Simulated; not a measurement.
# Single-point calculation of Ti

The run: single-point calculation of Ti (2 atoms in the cell). Method and program: DFT, PBE, plane waves, PAW, no spin polarisation.

The structure derives from an entry of the Crystallography Open Database. Figures and captions count atoms from 1; the log counts them from 0 in places.

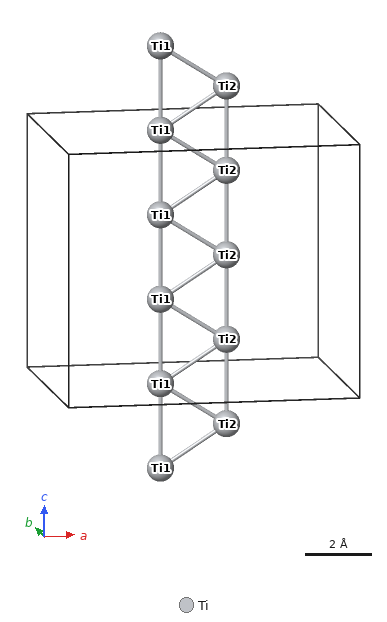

Fig. 1: The structure as given in the input (ball-and-stick view of the 3 repeat of the cell, with the vacuum cut short, seen slightly off an axis; bonded neighbours outside the cell are drawn too; atoms are numbered from 1 in the order of the input). Near neighbours in the crystal (not all of them lie inside the picture): Ti has 4 Ti at 2.44 to 2.63 Å.

### Input
```yaml
crystal:
  lattice:
    - [11.3, 0.0, 0.0]
    - [0.0, 9.3, 0.0]
    - [0.0, 0.0, 2.6251862207]
  atoms:
    - { symbol: Ti, position: [0.4090863307, 0.5, 0.0] }
    - { symbol: Ti, position: [0.5909136693, 0.5, 0.5] }
basis:
  ecutwfc: 420
kpoints:
  mp_grid: { grid: [1, 1, 18] }
hamiltonian:
  xc: pbe
scf:
  occupations: { method: gaussian, width: 0.05 }
output:
  forces: true
  eigenvalues: true
  stress: true
```

Launched with:
```bash
dft run input.yaml --threads 2 --pin off --max-ram 5120MiB --backend cpu --events-out ev --progress --plain --runs-dir out
```

### What the program printed
```
Engine: dft, aarch64-unknown-linux-gnu
Pseudopotentials: kind: paw
Pseudopotential: Ti, paw, valence charge 12, recommended cutoff 420 eV (normal), Ti.paw
Functional definition: PBE
  parameter kappa = 0.804
  parameter beta = 0.06672455060314922
  exchange = pbe_x(kappa = kappa, mu = beta*pi^2/3)
  correlation = pbe_c(beta = beta)
Crystal: 2 atoms, lattice volume = 275.881 Å³
Basis set: ecut = 420 eV, 5411 PW (Γ), exchange–correlation on 160×128×36 points (8 copies of the dense FFT grid, shifted against one another)
Bands: 16, of which v1, the nominal top of the filled ones, is band 12 counted from 1 (11 counted from 0)
Symmetry: 8 space group operations
Space group: Pmma (ITA 51), of the structure as read, at distance tolerance 6.5e-5 Å
k-points: 10 of 18
Non-local potential: Ti, projectors of the file, l = 0: 3, l = 1: 2, l = 2: 3, l = 3: 1
PAW form: soft (Blöchl's): semilocal exchange-correlation on the pseudo side does not see the compensation charge
PAW one-centre angular grid: Ti, 590 points (default); XC on 64 Gauss nodes
Initial density: superposition of atomic densities (neutral atoms: chi_scale 0, normalization atom), corrected by the library's trained network
Initial wavefunctions: pseudopotential atomic-orbital guess
Functional: x = pbe(κ = 0.804, μ = 0.2195149727645171), c = pbe(β = 0.06672455060314922)
SCF iter   1: F=—  HF=-4994.535580 eV  |F-HF|=—  |Δ(HF+E_count)|=         —  Δρ=5.12e-3  dr2=7.12e-2  ethr=1.77e-3  ⟨swp⟩=6.2  Hψ=876  notcnv=0
preconditioner: auto → LDOS  [insulator: Δε(μ)=0.076 eV  Ē_g=2.031 eV  σ=0.050 eV  W_gap=0.71  n_scr=30 (ndim 8)  ℏωp=6.3 eV  f_vac=0.686  D(μ)=4.20/eV (n_scr^D=20)  ε∞_Penn≈10.7  β→1.0]
SCF iter   2: F=—  HF=-4994.562483 eV  |F-HF|=—  |Δ(HF+E_count)|=   2.69e-2  Δρ=5.79e-3  dr2=2.23e-1  ethr=2.97e-4  ⟨swp⟩=3.4  Hψ=417  notcnv=0  recentre
SCF iter   3: F=—  HF=-4994.537146 eV  |F-HF|=—  |Δ(HF+E_count)|=   2.53e-2  Δρ=2.10e-3  dr2=1.92e-2  ethr=2.97e-4  ⟨swp⟩=2.5  Hψ=271  notcnv=0
SCF iter   4: F=—  HF=-4994.539311 eV  |F-HF|=—  |Δ(HF+E_count)|=   2.17e-3  Δρ=3.66e-4  dr2=7.71e-4  ethr=8.00e-5  ⟨swp⟩=2.0  Hψ=251  notcnv=0
SCF iter   5: F=—  HF=-4994.539457 eV  |F-HF|=—  |Δ(HF+E_count)|=   1.46e-4  Δρ=1.32e-4  dr2=6.15e-5  ethr=3.21e-6  ⟨swp⟩=2.6  Hψ=236  notcnv=0
SCF iter   6: F=—  HF=-4994.539599 eV  |F-HF|=—  |Δ(HF+E_count)|=   1.42e-4  Δρ=6.98e-5  dr2=2.36e-5  ethr=2.56e-7  ⟨swp⟩=2.3  Hψ=235  notcnv=0
SCF iter   7: F=—  HF=-4994.539618 eV  |F-HF|=—  |Δ(HF+E_count)|=   1.91e-5  Δρ=2.14e-5  dr2=3.56e-6  ethr=9.85e-8  ⟨swp⟩=2.0  Hψ=202  notcnv=0
SCF iter   8: F=—  HF=-4994.539618 eV  |F-HF|=—  |Δ(HF+E_count)|=   4.51e-7  Δρ=7.60e-6  dr2=4.46e-7  ethr=1.48e-8  ⟨swp⟩=2.8  Hψ=271  notcnv=0
SCF iter   9: F=-4994.539619 eV  HF=-4994.539619 eV  |F-HF|=2.90e-8  |Δ(HF+E_count)|=   2.47e-7  Δρ=4.54e-6  dr2=6.94e-8  ethr=4.17e-10  ⟨swp⟩=6.1  Hψ=725  notcnv=0
SCF 1 converged in 9 iterations: F = -4994.539619 eV  dr2 = 6.94e-8
  greatest PAW one-centre occupation: 0.999 electrons in one spin orbital (limit 2), on the Ti atom at site 1 (counted from 0), in its partial waves of l = 0
```

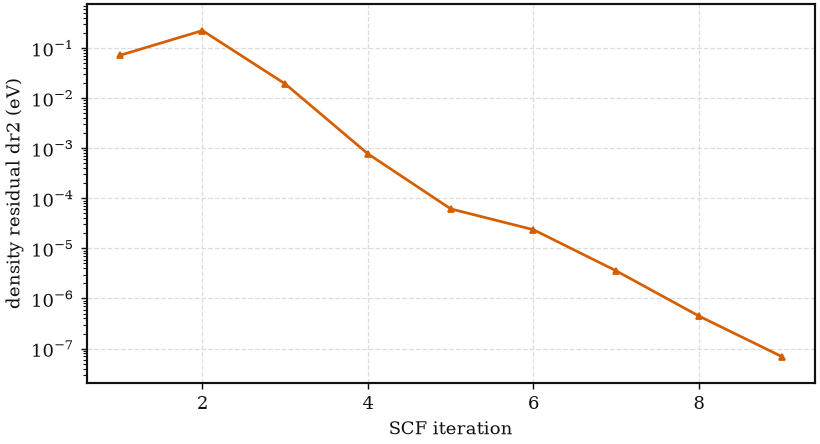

Fig. 2: Convergence of the self-consistent field: density residual dr2 against the SCF iteration. The residual comes down, with one marked jump up, by a factor of about 3, at step 2.

```
SCF converged after 9 iterations
Free energy (F): -4994.539619 eV
Harris-Foulkes:  -4994.539619 eV  (|F-HF|=2.90e-8)
Internal energy: -4994.531544 eV  (E = F + TS)
E sigma→0 (E₀):  -4994.535581 eV
Entropy (-TS):   -0.008075 eV (-4.037 meV/atom)
Fermi energy:    -1.385347 eV
--- Per-component energies (eV) ---
  E_band       = -658.384102
  E_kinetic    = 547.445567
  E_local      = -6847.850540  (includes V_loc(G=0)·N_el)
  E_nonlocal   = 23.029043
  E_hartree    = 3103.011738
  E_xc         = -191.488496
  E_vxc        = -239.145572  (∫ρ·V_xc dr)
  E_paw        = -2098.874398  (= ΣΔE_a)
  E_vpaw       = -347.866396  (= ΣTr[D̂ρ^β])
  E_aug_tail   = 0.000244  (compensation charges beyond the density's cutoff)
  E_ewald      = 470.195298
  E_smearing   = -0.008075  (= −TS)
  E_closure    = 0.000000  (closes the sum)
  Σ components = -4994.539619   (vs F -4994.539619, Δ=0.00e0)
--- Forces (eV/Å), atoms counted from 1 ---
  atom   1  Ti     0.00552567     0.00000000    -0.00000000
  atom   2  Ti    -0.00552567     0.00000000     0.00000000
  max |Σ_I F_I| component: 0.00e0 eV/Å
--- Stress (GPa, compression-positive) ---
        0.042951      -0.000000       0.000000
       -0.000000      -0.026794       0.000000
        0.000000       0.000000      -0.070612
  P = ⅓ Tr σ = -0.0182 GPa (-0.182 kbar)
--- Band table (eV; the first three rows and the last of 10) ---
  k-point 0: bands = ["-57.9521", "-57.6820", "-34.6514", "-34.3241", "-34.1274", "-33.7077", "-33.6343", "-33.3997", "-4.3669", "-3.4767", "-1.9820", "-1.5848", "-1.3590", "-0.5208", "-0.3060", "-0.1504"]
  k-point 1: bands = ["-57.9463", "-57.6801", "-34.6448", "-34.3196", "-34.1258", "-33.7703", "-33.6015", "-33.4258", "-4.2696", "-3.3665", "-1.9675", "-1.5343", "-1.3749", "-0.4582", "-0.2944", "-0.1857"]
  k-point 2: bands = ["-57.9293", "-57.6748", "-34.6265", "-34.3063", "-34.1211", "-33.8860", "-33.5715", "-33.4994", "-3.9861", "-3.0442", "-1.9308", "-1.4448", "-1.3897", "-0.3069", "-0.2689", "-0.2672"]
  k-point 9: bands = ["-57.6874", "-57.6874", "-34.6708", "-34.6708", "-34.1216", "-34.1216", "-33.8026", "-33.8026", "-2.3835", "-2.3835", "-2.0819", "-2.0819", "0.5622", "0.5622", "0.6733", "0.6733"]
```

### Summary

```csv
quantity,value
outcome,converged
electrons treated,24
free energy,−4994.5396 eV
Fermi energy,−1.385 eV
gap on the k-point mesh,none (metallic)
largest force (length of the vector),0.006 eV/Å
hardware,"2 threads of Arm Neoverse V2, 24 GiB of memory available, shared host"
wall time,1.8 s (CPU time 3.3 s)
peak memory,0.44 GiB
```

Settings chosen away from the usual ones: magnetization removed; kpoints.mp_grid.grid set to [1, 1, 18] (from [1, 1, 23]). These settings are looser than, or depart from, a standard set-up, so the numbers are not reference values for this system.
